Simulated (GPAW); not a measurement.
**LiF (P6_3mc): G0W0 on several meshes in GPAW**

Aim: the GW shift of LiF (P6_3mc) against the k mesh.

Calculated with GPAW 26.7.0; LDA and many-body steps on it, plane waves.

### Step 1. The starting structure

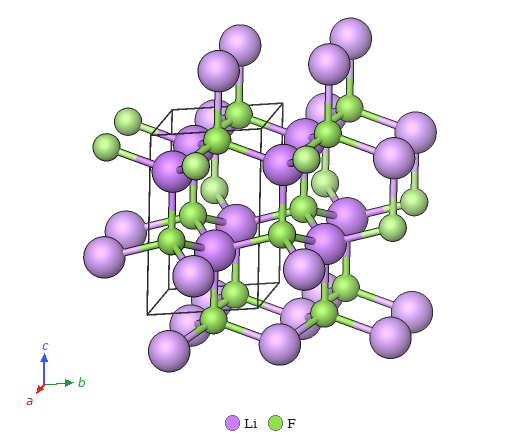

The cell as given, slightly off an axis (lithium purple, fluorine green). 2×2×1 cells are drawn. Some periodic images of atoms are drawn too.

Structure file:

```xyz
4
Lattice="3.0609 0.0000 0.0000 -1.5305 2.6509 0.0000 0.0000 0.0000 4.8073" Properties=species:S:1:pos:R:3 pbc="T T T"
Li    0.0000    1.7672    1.8323
Li    1.5305    0.8836    4.2360
F     0.0000    1.7672    4.7777
F     1.5305    0.8836    2.3741
```

The cell and positions are those that the Materials Project relaxed with its own functionals (PBE, PBE+U or r2SCAN), kept fixed. This is not the form that LiF usually takes at ambient conditions.

### Step 2. Empty states on the mesh, 3×3×4 mesh, 260 bands

This step: GPAW 26.7.0; DFT, LDA, plane waves, PAW.

The sums over transitions need many empty states on a uniform mesh; this step solves for them.

run.py reads:

```python
import json
import numpy as np
from gpaw.mpi import world
from gpaw import GPAW

calc = GPAW('gs.gpw').fixed_density(kpts={'size': (3, 3, 4), 'gamma': True},
    parallel={'domain': 1, 'band': 1},
    txt='nscf.txt')
calc.diagonalize_full_hamiltonian(nbands=260)
calc.write('full.gpw', mode='all')
res = {}
kpts = calc.get_ibz_k_points()
res['kpts'] = kpts
res['eigenvalues'] = [calc.get_eigenvalues(kpt=k) for k in range(len(kpts))]
res['n_electrons'] = calc.get_number_of_electrons()

if world.rank == 0:
    with open('result.json', 'w') as f:
        json.dump(res, f, default=lambda x: x.tolist())
```

Run with:

```console
$ mpirun -n 4 gpaw python run.py
```

Numbers of over 12 decimals in the logs are rounded to 6 here.

Output:

```text
Diagonalizing LCAO Hamiltonian
Converting LCAO to pw mode
convergence criteria:
- Maximum integral of absolute [eigenst]ate change: 4e-08 eV^2 / valence electron
maximum number of iterations: 100

SCF iterations
|iter     |     time |      energy | eigst |  dens |
|iter:   1|  |             | +1.14 |       |
|iter:   2|  |             | -0.44 |       |
|iter:   3|  |             | -1.37 |       |
[...]
|iter:   8|  |             | -6.25 |       |
|iter:   9|  |             | -7.25 |       |
|iter:  10|  |             | -7.77c|       |
SCF steps: 10
  __  _  _
 | _ |_)|_||  |
 |__||  | ||/\| - 26.7.0

Input parameters:
  mode=PW(ecut=600.0),
  convergence={'density': 1e-06, 'bands': -3},
  gpts=array([18, 18, 28]),
  kpts=MonkhorstPack(size=(3, 3, 4), gamma=True),
  maxiter=100,
  nbands=16,
  occupations=Occupations(name='fermi-dirac', width=0.001, fixmagmom=False),
  parallel={'domain': 1, 'band': 1},
  xc=XC(name='LDA')
Matrix size: 1309x1309
# Writing to full.gpw (mode='all')
  [... matrices ...]

timing:  # [seconds]
  Total: 7.917  # ━━━━━━━━━━━━━━━━━━━━━━━━━━━━━━━━━━━━━━━━━━━━━━━━━━━━━━━━━━━
```

It took 12 s on 4 MPI ranks of Arm Neoverse V1, shared host; peak memory 1.2 GiB.

This step gave:

```yaml
gap: 7.558 eV
k_of_the_valence_top: 0, 0, 0
k_of_the_conduction_bottom: 0, 0, 0
least_direct_gap: 7.558 eV
k_points_computed: 10
lowest_point_of_the_top_converged_band_above_the_valence_top: 192.3437 eV
```

On this mesh the gap is 7.558 eV.

### Step 3. 3×3×4

Now the one-shot GW correction: screening in the RPA, then the self-energy of the levels asked for.

This step: G0W0 on LDA, plane waves, PAW.

run.py reads:

```python
import json
import numpy as np
from gpaw.mpi import world
from gpaw.response.g0w0 import G0W0

gw = G0W0('full.gpw',
    filename='gw',
    kpts=[0],
    bands=(6, 10),
    ecut=120,
    nbands=116,
    integrate_gamma='WS',
    ppa=True)
gw.calculate()
res = {mode: {k: v for k, v in r.items() if k != 'sigma_eskwn'}
       for mode, r in gw.all_results.items()}

if world.rank == 0:
    with open('result.json', 'w') as f:
        json.dump(res, f, default=lambda x: x.tolist())
```

Run with:

```console
$ mpirun -n 4 gpaw python run.py
```

Output:

```text
Using integrator: PointIntegrator
FrequencyGridDescriptor(from 0.000+0.000j to 0.000+27.211j eV, 2 points)
Nonperiodic BCs:  [False False False]
Using integrator: PointIntegrator
FrequencyGridDescriptor(from 0.000+0.000j to 0.000+27.211j eV, 2 points)
Nonperiodic BCs:  [False False False]
  ___  _ _ _
 |   || | | |
 | | || | | |
 |__ ||_____|
 |___|

BZ k-points: Symmetries present (total): 6

  [... matrices ...]
36 k-points: 3 x 3 x 4 Monkhorst-Pack grid + [0.000000,0.000000,1/8]
10 k-points in the irreducible part of the Brillouin zone
       k-points in crystal coordinates                weights
   0:     0.00000000    0.00000000    0.00000000          1/36
   1:     0.00000000    0.00000000    0.25000000          2/36
   2:     0.00000000    0.00000000    0.50000000          1/36
   3:     0.33333333    0.00000000   -0.25000000          6/36
   4:     0.33333333    0.00000000    0.00000000          6/36
   5:     0.33333333    0.00000000    0.25000000          6/36
   6:     0.33333333    0.00000000    0.50000000          6/36
   7:     0.33333333    0.33333333    0.00000000          2/36
   8:     0.33333333    0.33333333    0.25000000          4/36
   9:     0.33333333    0.33333333    0.50000000          2/36

Distributing spins, k-points and bands (1 x 1 x 4) over 4 processes
Number of blocks: 1

Quasi particle states:
k-points (IBZ indices): [0]
Band range: (6, 10)
  [... matrices ...]
Computational parameters:
Plane wave cut-off: 120 eV
Number of bands: 116
Coulomb cutoff: None
Broadening: 0.1 eV

fxc modes: GW
Kernel: RPA
Using Godby-Needs plasmon-pole approximation:
  Fitting energy: i*E0, E0 = 1.000 Hartree
Summing all q:

Calculating screened Coulomb potential
No Coulomb truncation
FrequencyGridDescriptor(from 0.000+0.000j to 0.000+27.211j eV, 2 points)
Removing empty qpoint cache files...

Calculating chi0 body with:
    Ground state adapter containing:
    Number of spins: 1
    Number of kpoints: 36
    Number of irreducible kpoints: 10
    Number of completely occupied states: 8
    Number of partially occupied states: 8
    Occupied states memory: 1.107421875 M / cpu

    Linear response parametrization:
    q_c: [0.0, 0.0, 0.0]
    Number of frequency points: 2
    Planewave cutoff: 120.0
    Number of bands: 116
    Number of planewaves: 111
    Broadening (eta): 1e-06
    comm.size: 4
    kncomm.size: 4
    blockcomm.size: 1

    Memory estimate of potentially large arrays:
        chi0_wGG: 0.376007 M / cpu
Integrating chi0 body.

Symmetries of q_c:
    Direct symmetries (Uq -> q): 6
    Indirect symmetries (TUq -> q): 6
In total 12 allowed symmetries.

  [... matrices ...]
10 groups of equivalent kpoints. 72.222222% reduction.

Integral kind: response function
Integrating chi0 head and wings.

Symmetries of q_c:
    Direct symmetries (Uq -> q): 6
    Indirect symmetries (TUq -> q): 6
In total 12 allowed symmetries.

  [... matrices ...]
10 groups of equivalent kpoints. 72.222222% reduction.

Integral kind: response function wings

Calculating chi0 body with:
    Ground state adapter containing:
    Number of spins: 1
    Number of kpoints: 36
    Number of irreducible kpoints: 10
    Number of completely occupied states: 8
    Number of partially occupied states: 8
    Occupied states memory: 1.107421875 M / cpu

[... the further q-points ...]

Results:
f:      Occupation numbers
eps:     KS-eigenvalues [eV]
vxc:     KS vxc [eV]
exx:     Exact exchange [eV]
sigma:   Self-energies [eV]
dsigma:  Self-energy derivatives
Z:       Renormalization factors
qp:      QP-energies [eV]

k-point 0 (0): (0.000, 0.000, 0.000)                GW
band       f     eps     vxc     exx   sigma  dsigma       Z      qp
                                                                   GW
   6   1.000  -2.648 -23.948 -31.547   4.558  -0.220   0.820  -5.142
   7   1.000  -2.498 -24.114 -31.654   4.549  -0.220   0.820  -4.950
   8   0.000   5.061 -10.465  -5.568  -2.717  -0.115   0.897   7.016
   9   0.000   9.313 -13.007  -7.327  -2.643  -0.136   0.880  11.985
```

Wall time 18 s (4 MPI ranks); peak memory 0.85 GiB.

This step gave:

| Quantity | Value |
| --- | --- |
| G0W0 gap on the points computed | 11.97 eV |
| least direct G0W0 gap on the computed points | 11.97 eV |
| Z at the valence top | 0.8200 |
| Z at the conduction bottom | 0.8970 |
| starting gap on the mesh | 7.558 eV |
| k of the valence top | 0, 0, 0 |
| k of the conduction bottom | 0, 0, 0 |

The gap on the mesh goes from 7.56 eV to 11.97 eV, a correction of +4.41 eV.

### Step 4. Empty states on the mesh, 3×3×2 mesh, 126 bands

This step: DFT, LDA, plane waves, PAW.

run.py reads:

```python
import json
import numpy as np
from gpaw.mpi import world
from gpaw import GPAW

calc = GPAW('gs.gpw').fixed_density(kpts={'size': (3, 3, 2), 'gamma': True},
    parallel={'domain': 1, 'band': 1},
    txt='nscf.txt')
calc.diagonalize_full_hamiltonian(nbands=126)
calc.write('full.gpw', mode='all')
res = {}
kpts = calc.get_ibz_k_points()
res['kpts'] = kpts
res['eigenvalues'] = [calc.get_eigenvalues(kpt=k) for k in range(len(kpts))]
res['n_electrons'] = calc.get_number_of_electrons()

if world.rank == 0:
    with open('result.json', 'w') as f:
        json.dump(res, f, default=lambda x: x.tolist())
```

Run with:

```console
$ mpirun -n 4 gpaw python run.py
```

Output:

```text
Diagonalizing LCAO Hamiltonian
Converting LCAO to pw mode
convergence criteria:
- Maximum integral of absolute [eigenst]ate change: 4e-08 eV^2 / valence electron
maximum number of iterations: 100

SCF iterations
|iter     |     time |      energy | eigst |  dens |
|iter:   1|  |             | +1.16 |       |
|iter:   2|  |             | -0.44 |       |
|iter:   3|  |             | -1.51 |       |
[...]
|iter:   7|  |             | -5.77 |       |
|iter:   8|  |             | -7.10 |       |
|iter:   9|  |             | -7.66c|       |
SCF steps: 9
  __  _  _
 | _ |_)|_||  |
 |__||  | ||/\| - 26.7.0

Input parameters:
  mode=PW(ecut=600.0),
  convergence={'density': 1e-06, 'bands': -3},
  gpts=array([18, 18, 28]),
  kpts=MonkhorstPack(size=(3, 3, 2), gamma=True),
  maxiter=100,
  nbands=16,
  occupations=Occupations(name='fermi-dirac', width=0.001, fixmagmom=False),
  parallel={'domain': 1, 'band': 1},
  xc=XC(name='LDA')
Matrix size: 1303x1303
# Writing to full.gpw (mode='all')
  [... matrices ...]

timing:  # [seconds]
  Total: 5.160  # ━━━━━━━━━━━━━━━━━━━━━━━━━━━━━━━━━━━━━━━━━━━━━━━━━━━━━━━━━━━
```

Run time: 8.6 s. Hardware: 4 MPI ranks; peak memory 1 GiB.

Numbers from this step:

| Item | Value |
| --- | --- |
| gap | 7.558 eV |
| k of the valence top | 0, 0, 0 |
| k of the conduction bottom | 0, 0, 0 |
| least direct gap | 7.558 eV |
| k points computed | 6 |
| lowest point of the top converged band, above the valence top | 115.4685 eV |

On this mesh the gap is 7.558 eV.

### Step 5. 3×3×2

This step: G0W0 on LDA, plane waves, PAW.

run.py reads:

```python
import json
import numpy as np
from gpaw.mpi import world
from gpaw.response.g0w0 import G0W0

gw = G0W0('full.gpw',
    filename='gw',
    kpts=[0],
    bands=(6, 10),
    ecut=120,
    nbands=116,
    integrate_gamma='WS',
    ppa=True)
gw.calculate()
res = {mode: {k: v for k, v in r.items() if k != 'sigma_eskwn'}
       for mode, r in gw.all_results.items()}

if world.rank == 0:
    with open('result.json', 'w') as f:
        json.dump(res, f, default=lambda x: x.tolist())
```

Run with:

```console
$ mpirun -n 4 gpaw python run.py
```

Output:

```text
Using integrator: PointIntegrator
FrequencyGridDescriptor(from 0.000+0.000j to 0.000+27.211j eV, 2 points)
Nonperiodic BCs:  [False False False]
Using integrator: PointIntegrator
FrequencyGridDescriptor(from 0.000+0.000j to 0.000+27.211j eV, 2 points)
Nonperiodic BCs:  [False False False]
  ___  _ _ _
 |   || | | |
 | | || | | |
 |__ ||_____|
 |___|

BZ k-points: Symmetries present (total): 6

  [... matrices ...]
18 k-points: 3 x 3 x 2 Monkhorst-Pack grid + [0.000000,0.000000,1/4]
6 k-points in the irreducible part of the Brillouin zone
       k-points in crystal coordinates                weights
   0:     0.00000000    0.00000000    0.00000000          1/18
   1:     0.00000000    0.00000000    0.50000000          1/18
   2:     0.33333333    0.00000000    0.00000000          6/18
   3:     0.33333333    0.00000000    0.50000000          6/18
   4:     0.33333333    0.33333333    0.00000000          2/18
   5:     0.33333333    0.33333333    0.50000000          2/18

Distributing spins, k-points and bands (1 x 1 x 4) over 4 processes
Number of blocks: 1

Quasi particle states:
k-points (IBZ indices): [0]
Band range: (6, 10)
  [... matrices ...]
Computational parameters:
Plane wave cut-off: 120 eV
Number of bands: 116
Coulomb cutoff: None
Broadening: 0.1 eV

fxc modes: GW
Kernel: RPA
Using Godby-Needs plasmon-pole approximation:
  Fitting energy: i*E0, E0 = 1.000 Hartree
Summing all q:

Calculating screened Coulomb potential
No Coulomb truncation
FrequencyGridDescriptor(from 0.000+0.000j to 0.000+27.211j eV, 2 points)
Removing empty qpoint cache files...

Calculating chi0 body with:
    Ground state adapter containing:
    Number of spins: 1
    Number of kpoints: 18
    Number of irreducible kpoints: 6
    Number of completely occupied states: 8
    Number of partially occupied states: 8
    Occupied states memory: 1.107421875 M / cpu

    Linear response parametrization:
    q_c: [0.0, 0.0, 0.0]
    Number of frequency points: 2
    Planewave cutoff: 120.0
    Number of bands: 116
    Number of planewaves: 111
    Broadening (eta): 1e-06
    comm.size: 4
    kncomm.size: 4
    blockcomm.size: 1

    Memory estimate of potentially large arrays:
        chi0_wGG: 0.376007 M / cpu
Integrating chi0 body.

Symmetries of q_c:
    Direct symmetries (Uq -> q): 6
    Indirect symmetries (TUq -> q): 6
In total 12 allowed symmetries.

  [... matrices ...]
6 groups of equivalent kpoints. 66.666667% reduction.

Integral kind: response function
Integrating chi0 head and wings.

Symmetries of q_c:
    Direct symmetries (Uq -> q): 6
    Indirect symmetries (TUq -> q): 6
In total 12 allowed symmetries.

  [... matrices ...]
6 groups of equivalent kpoints. 66.666667% reduction.

Integral kind: response function wings

Calculating chi0 body with:
    Ground state adapter containing:
    Number of spins: 1
    Number of kpoints: 18
    Number of irreducible kpoints: 6
    Number of completely occupied states: 8
    Number of partially occupied states: 8
    Occupied states memory: 1.107421875 M / cpu

[... the further q-points ...]

Results:
f:      Occupation numbers
eps:     KS-eigenvalues [eV]
vxc:     KS vxc [eV]
exx:     Exact exchange [eV]
sigma:   Self-energies [eV]
dsigma:  Self-energy derivatives
Z:       Renormalization factors
qp:      QP-energies [eV]

k-point 0 (0): (0.000, 0.000, 0.000)                GW
band       f     eps     vxc     exx   sigma  dsigma       Z      qp
                                                                   GW
   6   1.000  -2.648 -23.948 -31.548   4.551  -0.220   0.820  -5.147
   7   1.000  -2.498 -24.114 -31.659   4.550  -0.220   0.820  -4.954
   8   0.000   5.061 -10.465  -5.561  -2.716  -0.115   0.897   7.022
   9   0.000   9.313 -13.007  -7.326  -2.638  -0.136   0.880  11.991
```

It took 8.5 s on 4 MPI ranks; peak memory 0.82 GiB.

Numbers from this step:

```
G0W0 gap on the points computed              : 11.98 eV
least direct G0W0 gap on the computed points : 11.98 eV
Z at the valence top                         : 0.8199
Z at the conduction bottom                   : 0.8970
starting gap on the mesh                     : 7.558 eV
k of the valence top                         : 0, 0, 0
k of the conduction bottom                   : 0, 0, 0
```

Against G0W0 in GPAW (3×3×4 mesh, 116 bands, screening to 120 eV, Godby-Needs plasmon pole), the gap moves by +0.009 eV.

### Step 6. Side by side

Times are wall times on 4 MPI ranks of Arm Neoverse V1, shared host, good to a factor of about two.

| run | mesh | bands | screening cutoff (eV) | DFT gap (eV) | gap on the mesh (eV) | direct (eV) | time |
| --- | --- | --- | --- | --- | --- | --- | --- |
| 3×3×4 | 3×3×4 | 116 | 120 | 7.558 | 11.966 | 11.966 | 18 s |
| 3×3×2 | 3×3×2 | 116 | 120 | 7.558 | 11.976 | 11.976 | 8.5 s |

### Step 7. Outcome

```
3×3×4        : 11.966 eV
3×3×2        : 11.976 eV
known limits : not at the basis limit; coarse k mesh
```

3×3×2: +0.009 eV against 3×3×4. Bands and cutoff are finite, so the gap is not at the basis limit. The miss can reach some tenths of an eV and take either sign; the mesh is an error of its own. These stock PAW sets were not made for GW. In the G0W0 runs levels were corrected at 1 k point alone, so a gap called «on the mesh» is the least over those, and an edge elsewhere would be missed. The 3×3×4 mesh is coarse for this cell, which bears on the long-range parts of exchange and screening.

[Paths, hosts, dates, memory and timing lines, banners, echoed tables and standing remarks are left out of the program output.]

[Logs are printed without paths, hosts, clocks, repeated set-up lines and the standing remarks that a program may print on its own settings, such as how far it seeks lower states.]

[Runs of the session that timed out or met a known fault of the program may be left out.]

[Hosts, paths, dates, database ids (printed as entryN), source tags and the programs' standing remarks are cut or masked in the printed files.]
